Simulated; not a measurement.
# SnS (Pnma): given cell or relaxed cell?

How far does the choice of cell move the gap? The case is SnS (Pnma).

Method: PBE, HSE06 and G0W0, plane waves, PAW.

**What was measured.**

- Gap 1.16 eV: fundamental indirect gap E0 (VBM on Gamma-X to CBM on Gamma-Y); x-polarised optical absorption, Tauc plot; 20 K; bulk crystal (exfoliated Bridgman single crystal, intrinsic p-type) (“Linear dichroism of the optical properties of SnS and SnSe van der Waals crystals”, 2024, arxiv:2409.17412).

- Gap 1.23 eV: lowest direct transition E1, y-polarised, valley on Gamma-Y; photoreflectance, Aspnes fit; 20 K; bulk crystal (exfoliated Bridgman single crystal) (“Linear dichroism of the optical properties of SnS and SnSe van der Waals crystals”, 2024, arxiv:2409.17412).

- Gap 1.09 eV: fundamental indirect gap at room temperature; optical absorption; 300 K; bulk crystal (exfoliated Bridgman single crystal) (“Linear dichroism of the optical properties of SnS and SnSe van der Waals crystals”, 2024, arxiv:2409.17412).

- Gap 1.48 eV: direct optical gap for light polarized along armchair (y), Gamma-Y valley, Tauc plot; polarized reflection/transmission, direct Tauc plot; 300 K; bulk crystal (“Accessing valley degree of freedom in bulk Tin(II) sulfide at room temperature”, 2018, pmc:5899090).

- Gap 1.07 eV: experimental band gap of bulk SnS, quoted; ceramic (bulk SnS from earlier work) (quoted in “Enhanced Thermoelectric Performance of Tin(II) Sulfide Thin Films Prepared by Aerosol Assisted Chemical Vapor Deposition”, 2023, pmc:10131136).

This is a selection; 5 further reports are not listed.

**1. Starting point**

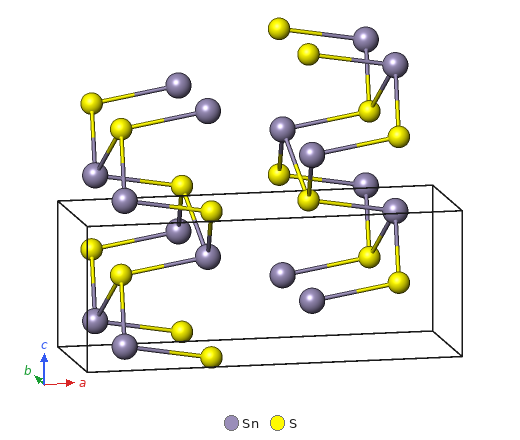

The cell as given, slightly off an axis (tin purple, sulfur yellow). 1×2×2 cells are drawn.

The cell and positions come from the Crystallography Open Database and are kept as given unless a step says otherwise. The default PAW set here is soft_2. Its files were made with PBE.

**2. PBE bands at the given cell**

Levels along a band path, at the cheap level, show where the edges lie and whether the meshes to come will hold them.

This step: DFT, PBE, plane waves, PAW.

Input file input.yaml:

```yaml
crystal:
  lattice:
    - [11.2, 0.0, 0.0]
    - [0.0, 3.987, 0.0]
    - [0.0, 0.0, 4.334]
  atoms:
    - { symbol: Sn, position: [0.1194, 0.25, 0.1198] }
    - { symbol: Sn, position: [0.3806, 0.75, 0.6198] }
    - { symbol: Sn, position: [0.6194, 0.25, 0.3802] }
    - { symbol: Sn, position: [0.8806, 0.75, 0.8802] }
    - { symbol: S, position: [0.8508, 0.25, 0.4793] }
    - { symbol: S, position: [0.6492, 0.75, 0.9793] }
    - { symbol: S, position: [0.3508, 0.25, 0.0207] }
    - { symbol: S, position: [0.1492, 0.75, 0.5207] }
kpoints:
  mp_grid: { grid: [2, 6, 6] }
  band_path:
    path:
      - [[0.0, 0.0, 0.0], [0.5, 0.0, 0.0], [0.5, 0.5, 0.0], [0.0, 0.5, 0.0], [0.0, 0.0, 0.0], [0.0, 0.0, 0.5], [0.5, 0.0, 0.5], [0.5, 0.5, 0.5], [0.0, 0.5, 0.5], [0.0, 0.0, 0.5]]
      - [[0.5, 0.0, 0.0], [0.5, 0.0, 0.5]]
      - [[0.0, 0.5, 0.0], [0.0, 0.5, 0.5]]
      - [[0.5, 0.5, 0.0], [0.5, 0.5, 0.5]]
    npoints: 10
hamiltonian:
  xc: pbe
scf:
  occupations: { method: fermi_dirac, width: 0.02 }
  n_extra_bands: 6
output:
  eigenvalues: true
  write_density: true
  write_potential: true
  elf: true
  volumetric_format: npy
```

Run with:

```
> dft run input.yaml --threads 3 --pin off --max-ram 92160MiB --backend cuda --events-out ev --progress --plain --runs-dir out --devices 1 --max-vram 13GiB
```

Numbers of over 12 decimals in the logs are rounded to 6 here.

Log:

```text
scf.n_extra_bands = 6 over 40 filled bands (N_el = 80.0): the run solves 46 bands
GPUs: using 1 of 1 available (devices: 1).
Engine: dft, x86_64-unknown-linux-gnu
Pseudopotentials: kind: paw
Pseudopotential: Sn, paw, valence charge 14, recommended cutoff 420 eV (normal), Sn.paw
Pseudopotential: S, paw, valence charge 6, recommended cutoff 420 eV (normal), S.paw
Functional definition: PBE
  parameter kappa = 0.804
  parameter beta = 0.066725
  exchange = pbe_x(kappa = kappa, mu = beta*pi^2/3)
  correlation = pbe_c(beta = beta)
device memory: the entry about to start is reckoned to put 3.2 GiB on a device that reports 43.6 GiB free (of which the cap on the GPU budget leaves the run 13.0 GiB)
GPU FFT provider: cuFFT
GPU libraries: cuBLAS 13.8.2, cuFFT 12.4.0, cuSOLVER 12.3.4
Crystal: 8 atoms, lattice volume = 193.532 Å³
Basis set: ecut = 420 eV, 3783 PW (Γ)
Bands: 46, of which v1, the nominal top of the filled ones, is band 40 counted from 1 (39 counted from 0)
Symmetry: 8 space group operations
Space group: Pnma (ITA 62), of the structure as read, at distance tolerance 5.8e-5 Å
k-points: 32 of 72
Non-local potential: Sn, projectors of the file, l = 0: 2, l = 1: 2, l = 2: 2, l = 3: 2
Non-local potential: S, projectors of the file, l = 0: 2, l = 1: 2, l = 2: 2
PAW form: soft (Blöchl's): semilocal exchange-correlation on the pseudo side does not see the compensation charge
PAW one-centre angular grid: Sn, 590 points (default); XC on 64 Gauss nodes
PAW one-centre angular grid: S, 110 points (default); XC on 64 Gauss nodes
Initial density: superposition of atomic densities (neutral atoms: chi_scale 0, normalization atom), corrected by the library's trained network
Initial wavefunctions: pseudopotential atomic-orbital guess
GPU buffer pool allocated for 60750 grid points (all kernels)
GPU transforms: local potential and band sums: pruned to the plane-wave sphere, on 75×27×30
Functional: x = pbe(κ = 0.804, μ = 0.219515), c = pbe(β = 0.066725)
SCF iter   1: F=—  HF=-27708.662742 eV  |F-HF|=—  |Δ(HF+E_count)|=         —  Δρ=1.59e-3  dr2=7.12e-3  ethr=1.77e-3  ⟨swp⟩=8.0  Hψ=6262  notcnv=0
preconditioner: auto → Resta (q_TF=auto, 2.355 Å⁻¹)  ε∞=3.2  [insulator: Δε(μ)=0.835 eV  Ē_g=15.927 eV  σ=0.020 eV  W_gap=1.00  n_scr=48 (ndim 8)  ℏωp=23.9 eV  f_vac=0.000  D(μ)=0.00/eV (n_scr^D=0)  ε∞_Penn≈3.2]
SCF iter   2: F=—  HF=-27708.659161 eV  |F-HF|=—  |Δ(HF+E_count)|=   3.58e-3  Δρ=7.11e-4  dr2=7.38e-4  ethr=8.90e-6  ⟨swp⟩=2.8  Hψ=3235  notcnv=0  defer=32
SCF iter   3: F=—  HF=-27708.659640 eV  |F-HF|=—  |Δ(HF+E_count)|=   4.79e-4  Δρ=3.39e-4  dr2=1.51e-4  ethr=9.23e-7  ⟨swp⟩=2.0  Hψ=2648  notcnv=0  defer=32
SCF iter   4: F=—  HF=-27708.659957 eV  |F-HF|=—  |Δ(HF+E_count)|=   3.17e-4  Δρ=7.98e-5  dr2=9.84e-6  ethr=1.89e-7  ⟨swp⟩=2.0  Hψ=1952  notcnv=0  defer=32
SCF iter   5: F=—  HF=-27708.659928 eV  |F-HF|=—  |Δ(HF+E_count)|=   2.90e-5  Δρ=1.25e-5  dr2=2.66e-7  ethr=1.23e-8  ⟨swp⟩=3.0  Hψ=2720  notcnv=0  defer=32
SCF iter   6: F=-27708.659928 eV  HF=-27708.659928 eV  |F-HF|=1.93e-8  |Δ(HF+E_count)|=   2.07e-7  Δρ=4.07e-6  dr2=2.60e-8  ethr=1.25e-10  ⟨swp⟩=7.9  Hψ=4607  notcnv=0
SCF 1 converged in 6 iterations: F = -27708.659928 eV  dr2 = 2.60e-8
[...]
device memory: the entry about to start is reckoned to put 2.9 GiB on a device that reports 54.0 GiB free (of which the cap on the GPU budget leaves the run 13.0 GiB)
NSCF: frozen V_eff on 124 k-points
SCF converged after 6 iterations
Free energy (F): -27708.659928 eV
Harris-Foulkes:  -27708.659928 eV  (|F-HF|=1.93e-8)
Internal energy: -27708.659928 eV  (E = F + TS)
E sigma→0 (E₀):  -27708.659928 eV
Fermi energy:    8.656579 eV
--- Per-component energies (eV) ---
  E_band       = -404.401759
  E_kinetic    = 1169.336215
  E_local      = -4299.851483  (includes V_loc(G=0)·N_el)
  E_nonlocal   = -16.180061
  E_hartree    = 2451.399988
  E_xc         = -1921.448271
  E_vxc        = -736.194805  (∫ρ·V_xc dr)
  E_paw        = -18936.445670  (= ΣΔE_a)
  E_vpaw       = -1424.312041  (= ΣTr[D̂ρ^β])
  E_aug_tail   = 0.000005  (compensation charges beyond the density's cutoff)
  E_ewald      = -6155.470652
  E_smearing   = -0.000000  (= −TS)
  E_closure    = -0.000000  (closes the sum)
  Σ components = -27708.659928   (vs F -27708.659928, Δ=0.00e0)
--- Band table (eV; the first three rows and the last of 32) ---
  k-point 0: bands = [... 36 lower, 6.3707, 7.0901, 7.4852, 7.7476, 9.2228, 11.2099, 11.2556, 11.3259, ... 2 higher]
  k-point 1: bands = [... 36 lower, 6.5281, 7.1666, 7.6078, 7.7486, 9.3977, 10.3822, 11.3090, 11.3590, ... 2 higher]
  k-point 2: bands = [... 36 lower, 6.8623, 7.7240, 7.7466, 8.1754, 9.4699, 10.0906, 10.1473, 10.5241, ... 2 higher]
  k-point 31: bands = [... 36 lower, 6.6244, 6.6244, 6.6244, 6.6244, 10.9280, 10.9280, 10.9280, 10.9280, ... 2 higher]
```

Run time: 13 s. Hardware: 1 × NVIDIA H100 80GB HBM3 (shared by 6 runs) with 3 threads of AMD EPYC 7R13 (Zen 3), shared host; peak memory 1 GiB; 6.2 s of CPU time.

Reading the cycles: dr2 is the Hartree energy of the density residual (eV), the measure of convergence; HF is the Harris–Foulkes estimate of the energy, which meets the free energy F at convergence.

This step gave:

```yaml
filled_bands: 40
gap: 0.7719 eV
valence_top_at: k = (0.000, 0.000, 0.450)
conduction_bottom_at: k = (0.000, 0.333, 0.000)
least_direct_gap: 0.9329 eV
```

The gap is indirect, with the least direct gap 0.16 eV higher.

**3. The relaxed cell**

Cell and ions were relaxed with PBE-D3(BJ); that run is not shown. It left this cell:

Symmetry: Pnma, No. 62, orthorhombic system. The conventional cell has a = 11.192 Å, b = 4.003 Å, c = 4.256 Å, α = 90.00°, β = 90.00°, γ = 90.00°. Nearest to Sn lie 5 S at 2.64 to 3.22 Å. S has 5 Sn at 2.64 to 3.22 Å nearest. Farther neighbours and most contacts between anions are not listed.

**4. PBE at the relaxed cell**

The cell differs from the one that the last finished run ended in (b 3.987 → 4.003 Å, c 4.334 → 4.256 Å; other edges change by under 0.2 %).

input.yaml, the sections that differ from step 2:

```yaml
crystal:
  lattice:
    - [11.1921235084, 0.0, 0.0]
    - [0.0, 4.0034111601, 0.0]
    - [0.0, 0.0, 4.2556741565]
  atoms:
    - { symbol: Sn, position: [0.1188037912, 0.25, 0.1094743768] }
    - { symbol: Sn, position: [0.3811962088, 0.75, 0.6094743768] }
    - { symbol: Sn, position: [0.6188037912, 0.25, 0.3905256232] }
    - { symbol: Sn, position: [0.8811962088, 0.75, 0.8905256232] }
    - { symbol: S, position: [0.8521855501, 0.25, 0.4775288023] }
    - { symbol: S, position: [0.6478144499, 0.75, 0.9775288023] }
    - { symbol: S, position: [0.3521855501, 0.25, 0.0224711977] }
    - { symbol: S, position: [0.1478144499, 0.75, 0.5224711977] }
output:
  eigenvalues: true
# kpoints, hamiltonian, scf: as in step 2
```

Log:

```text
[...]
GPUs: using 1 of 1 available (devices: 1).
[...]
GPU FFT provider: cuFFT
GPU libraries: cuBLAS 13.8.2, cuFFT 12.4.0, cuSOLVER 12.3.4
Crystal: 8 atoms, lattice volume = 190.683 Å³
Basis set: ecut = 420 eV, 3735 PW (Γ)
Bands: 46, of which v1, the nominal top of the filled ones, is band 40 counted from 1 (39 counted from 0)
[... 1 set-up line as in the run before ...]
[...]
k-points: 32 of 72
[...]
--- Band table (eV; the first three rows and the last of 32) ---
  k-point 0: bands = [... 36 lower, 6.5396, 7.1800, 7.7166, 7.8755, 9.2966, 11.5509, 11.5885, 11.6500, ... 2 higher]
  k-point 1: bands = [... 36 lower, 6.7292, 7.4150, 7.7473, 7.8867, 9.4662, 10.6367, 11.5153, 11.6622, ... 2 higher]
  k-point 2: bands = [... 36 lower, 7.1021, 7.8667, 8.0082, 8.4069, 9.6076, 10.1827, 10.3289, 10.5538, ... 2 higher]
  k-point 31: bands = [... 36 lower, 6.7586, 6.7586, 6.7586, 6.7586, 11.0936, 11.0936, 11.0936, 11.0936, ... 2 higher]
[key lines of the parts left out:]
SCF converged after 6 iterations
Free energy (F): -27708.631109 eV
Fermi energy:    8.858356 eV
```

Elapsed: 15 s, on 1 × NVIDIA H100 80GB HBM3 (shared by 6 runs) with 3 threads; peak memory 0.96 GiB; 12 s of CPU time.

This step gave:

| Item | Value |
| --- | --- |
| gap | 0.6936 eV |
| valence top at | k = (0.000, 0.000, 0.450) |
| conduction bottom at | k = (0.000, 0.333, 0.000) |
| least direct gap | 0.8186 eV |

The gap is indirect, with the least direct gap 0.13 eV higher.

**5. HSE06 at the relaxed cell**

HSE06 mixes in a quarter of exact exchange at short range. Exchange couples all pairs of k points, which makes a full band path dear, so levels are read on the mesh and at chosen points.

This step: DFT, HSE06, plane waves, PAW.

input.yaml, the sections that differ from step 4:

```yaml
kpoints:
  mp_grid: { grid: [2, 4, 4] }
  band_path:
    path:
      - [0.0, 0.0, 0.0]
      - [0.5, 0.0, 0.0]
      - [0.5, 0.5, 0.0]
      - [0.0, 0.5, 0.0]
      - [0.0, 0.0, 0.5]
      - [0.5, 0.0, 0.5]
      - [0.5, 0.5, 0.5]
      - [0.0, 0.5, 0.5]
      - [0.0, 0.0, 0.45]
      - [0.0, 0.3333333333, 0.0]
      - [0.0, 0.3, 0.0]
    npoints: 1
hamiltonian:
  xc: hse06
scf:
  occupations: { method: fixed }
  n_extra_bands: 6
# crystal, output: as in step 4
```

Log:

```text
[...]
GPUs: using 1 of 1 available (devices: 1).
[...]
davidson cushion auto → on  (no smearing: the cushion is to keep the highest requested band from converging to the state above it; pin scf.eigensolver.cushion to override)
[...]
GPU FFT provider: cuFFT
GPU libraries: cuBLAS 13.8.2, cuFFT 12.4.0, cuSOLVER 12.3.4
Crystal: 8 atoms, lattice volume = 190.683 Å³
Basis set: ecut = 420 eV, 3735 PW (Γ)
[...]
Fermi energy:    8.273096 eV
[...]
--- Band table (eV; the first three rows and the last of 18) ---
  k-point 0: bands = [... 36 lower, 5.9023, 6.7386, 7.2370, 7.4662, 9.4731, 11.8279, 11.8889, 12.0210, ... 2 higher]
  k-point 1: bands = [... 36 lower, 6.6830, 6.9489, 7.4862, 7.8892, 9.9946, 10.2015, 11.2707, 11.3108, ... 2 higher]
  k-point 2: bands = [... 36 lower, 7.1746, 7.1746, 8.2355, 8.2355, 10.1721, 10.1721, 10.6185, 10.6185, ... 2 higher]
  k-point 17: bands = [... 36 lower, 6.1891, 6.1891, 6.1891, 6.1891, 11.3757, 11.3757, 11.3757, 11.3757, ... 2 higher]
[key lines of the parts left out:]
Free energy (F): -27726.986625 eV
```

Run time: 49 s. Hardware: 1 × NVIDIA H100 80GB HBM3 (shared by 6 runs) with 3 threads; peak memory 1.5 GiB.

Numbers from this step:

| Item | Value |
| --- | --- |
| gap | 1.032 eV |
| valence top at | k = (0.000, 0.000, 0.450) |
| conduction bottom at | k = (0.000, 0.333, 0.000) |
| least direct gap | 1.254 eV |

The gap stands +0.34 eV against PBE.

**6. G0W0 at the relaxed cell**

G0W0 replaces the xc potential by the self-energy, built once from these orbitals. Only a window of levels is corrected, while the sums run over the empty bands that the input names.

This step: G0W0 on PBE, plane waves, PAW.

Changes to input.yaml since step 5:

```diff
@@ -16,22 +16,11 @@
   mp_grid: { grid: [2, 4, 4] }
-  band_path:
-    path:
-      - [0.0, 0.0, 0.0]
-      - [0.5, 0.0, 0.0]
-      - [0.5, 0.5, 0.0]
-      - [0.0, 0.5, 0.0]
-      - [0.0, 0.0, 0.5]
-      - [0.5, 0.0, 0.5]
-      - [0.5, 0.5, 0.5]
-      - [0.0, 0.5, 0.5]
-      - [0.0, 0.0, 0.45]
-      - [0.0, 0.3333333333, 0.0]
-      - [0.0, 0.3, 0.0]
-    npoints: 1
 hamiltonian:
-  xc: hse06
+  xc: pbe
 scf:
   occupations: { method: fixed }
-  n_extra_bands: 6
-output:
-  eigenvalues: true
+gw:
+  n_empty_bands: 485
+  ecut_chi: 108
+  qp_bands: [v2, c2]
+  qp_kpoints: band_edges
+  screening: { model: contour_deformation }
```

Log:

```text
GPUs: using 1 of 1 available (devices: 1).
[...]
GPU FFT provider: cuFFT
GPU libraries: cuBLAS 13.8.2, cuFFT 12.4.0, cuSOLVER 12.3.4
Crystal: 8 atoms, lattice volume = 190.683 Å³
Basis set: ecut = 420 eV, 3735 PW (Γ)
Bands: 48, of which v1, the nominal top of the filled ones, is band 40 counted from 1 (39 counted from 0)
[... 1 set-up line as in the run before ...]
[...]
k-points: 18 of 32
[...]
1    42      9.9851    -8.7904    -3.5314   -12.3593  0.7720    10.0227    10.0227  root
[...]
15    39      7.4970   -15.4599     1.0768   -14.0251  0.7481     7.1364     7.1390  root
    15    40      7.4970   -15.4599     1.0768   -14.0251  0.7481     7.1364     7.1390  root
    15    41     10.1346    -9.5672    -3.5240   -13.1631  0.7656    10.2066    10.2065  root
    15    42     10.1346    -9.5672    -3.5240   -13.1631  0.7656    10.2066    10.2065  root
[key lines of the parts left out:]
SCF converged after 6 iterations
Free energy (F): -27708.672243 eV
Fermi energy:    8.466259 eV
```

It took 31 s on 1 × NVIDIA H100 80GB HBM3 (shared by 6 runs) with 3 threads; peak memory 2.4 GiB; 40 s of CPU time.

Numbers from this step:

| Property | Result |
| --- | --- |
| bands summed | 525 |
| RPA ε∞ on this mesh (eigenvalues) | 13.42, 14.57, 18.95 |
| plane waves in the screening matrix | 491 |
| G0W0 gap on the mesh | 1.097 eV |
| k of the valence top | -0.5, 0, -0.5 |
| k of the conduction bottom | 0, 0, 0 |
| starting gap on the mesh | 0.8291 eV |
| least direct G0W0 gap on the computed points | 1.660 eV |

The gap on the mesh goes from 0.83 eV to 1.10 eV, a correction of +0.27 eV. Between the two edge states, bare exchange in place of the xc potential would open the gap by 4.07 eV, and correlation takes back 3.80 eV. The start differs from the 0.69 eV found before because this mesh misses an edge.

**7. G0W0 at the given cell**

Input file input.yaml:

```yaml
crystal:
  lattice:
    - [11.2, 0.0, 0.0]
    - [0.0, 3.987, 0.0]
    - [0.0, 0.0, 4.334]
  atoms:
    - { symbol: Sn, position: [0.1194, 0.25, 0.1198] }
    - { symbol: Sn, position: [0.3806, 0.75, 0.6198] }
    - { symbol: Sn, position: [0.6194, 0.25, 0.3802] }
    - { symbol: Sn, position: [0.8806, 0.75, 0.8802] }
    - { symbol: S, position: [0.8508, 0.25, 0.4793] }
    - { symbol: S, position: [0.6492, 0.75, 0.9793] }
    - { symbol: S, position: [0.3508, 0.25, 0.0207] }
    - { symbol: S, position: [0.1492, 0.75, 0.5207] }
kpoints:
  mp_grid: { grid: [2, 4, 4] }
hamiltonian:
  xc: pbe
scf:
  occupations: { method: fixed }
gw:
  n_empty_bands: 493
  ecut_chi: 108
  qp_bands: [v2, c2]
  qp_kpoints: band_edges
  screening: { model: contour_deformation }
```

Log:

```text
GPUs: using 1 of 1 available (devices: 1).
[...]
GPU FFT provider: cuFFT
GPU libraries: cuBLAS 13.8.2, cuFFT 12.4.0, cuSOLVER 12.3.4
Crystal: 8 atoms, lattice volume = 193.532 Å³
Basis set: ecut = 420 eV, 3783 PW (Γ)
Bands: 48, of which v1, the nominal top of the filled ones, is band 40 counted from 1 (39 counted from 0)
[... 1 set-up line as in the run before ...]
[...]
k-points: 18 of 32
[...]
1    42      9.7823    -8.7101    -3.5513   -12.3099  0.7735     9.8308     9.8308  root
[...]
15    39      7.1934   -15.4274     1.1363   -13.9044  0.7478     6.8038     6.8068  root
    15    40      7.1934   -15.4274     1.1363   -13.9044  0.7478     6.8038     6.8068  root
    15    41      9.9287    -9.4222    -3.5346   -13.0351  0.7666    10.0071    10.0070  root
    15    42      9.9287    -9.4222    -3.5346   -13.0351  0.7666    10.0071    10.0070  root
[key lines of the parts left out:]
SCF converged after 6 iterations
Free energy (F): -27708.694846 eV
Fermi energy:    8.232163 eV
```

Elapsed: 30 s, on 1 × NVIDIA H100 80GB HBM3 (shared by 6 runs) with 3 threads; peak memory 2.5 GiB.

This step gave:

* bands summed: 533
* RPA ε∞ on this mesh (eigenvalues): 12.52, 13.16, 17.38
* plane waves in the screening matrix: 491
* G0W0 gap on the mesh: 1.282 eV
* k of the valence top: -0.5, 0, -0.5
* k of the conduction bottom: 0, 0, 0
* starting gap on the mesh: 0.9894 eV
* least direct G0W0 gap on the computed points: 1.733 eV

The gap on the mesh goes from 0.99 eV to 1.28 eV, a correction of +0.29 eV. Between the two edge states, bare exchange in place of the xc potential would open the gap by 4.16 eV, and correlation takes back 3.87 eV. The start differs from the 0.77 eV found before because this mesh misses an edge.

**8. Together**

G0W0 rows are gaps on the mesh, lowered by the amount that the mesh misses the start's edges, a rough step that assumes the same correction there.

```
   level  given cell (eV)  relaxed cell (eV)  change (eV)
     PBE             0.77               0.69        −0.08
   HSE06                -               1.03            -
G0W0@PBE             1.06               0.96        −0.10
```

**9. Outcome**

```
volume change          : −1.5 %
PBE, given cell        : 0.77 eV
PBE, relaxed cell      : 0.69 eV
HSE06, relaxed cell    : 1.03 eV
G0W0@PBE, relaxed cell : 0.96 eV
G0W0@PBE, given cell   : 1.06 eV
known limits           : not at the basis limit; no spin-orbit coupling; coarse k mesh
```

In words: Relaxation changes the volume by −1.5 % and the gap by −0.08 eV (PBE) and −0.10 eV (G0W0@PBE). Against experiment, by G0W0@PBE at the given cell: the gap of 1.06 eV lies −0.10 eV from the measured 1.16 eV (indirect, 20 K, 2024); the gap of 1.06 eV lies −0.03 eV from the measured 1.09 eV (indirect, 300 K, 2024); the gap of 1.06 eV lies −0.01 eV from the measured 1.07 eV (kind not stated, quoted 2023). The calculation has static nuclei and no excitons; a measured gap holds zero-point and thermal motion, which mostly lowers it. Bands and cutoff are finite, so the gap is not at the basis limit. The miss can reach some tenths of an eV and take either sign; the mesh is an error of its own. The 2×4×4 mesh is coarse for this cell (its supercell is 16 Å along the shortest edge). The RPA ε∞ on it, from the PBE start, is 12.52, 13.16 and 17.38; such meshes misread the long-range screening, most where the gap is narrow. The many-body steps are scalar-relativistic: spin-orbit coupling is not in them.

[Paths, hosts, dates, memory and timing lines, banners, echoed tables and standing remarks are left out of the program output.]

[Logs are printed without paths, hosts, clocks, repeated set-up lines and the standing remarks that a program may print on its own settings, such as how far it seeks lower states.]

[Runs of the session that timed out or met a known fault of the program may be left out.]

[Cells called generated may have been cut or substituted from an entry of the Crystallography Open Database or the Materials Project.]

[Hosts, paths, dates, database ids (printed as entryN), source tags and the programs' standing remarks are cut or masked in the printed files.]
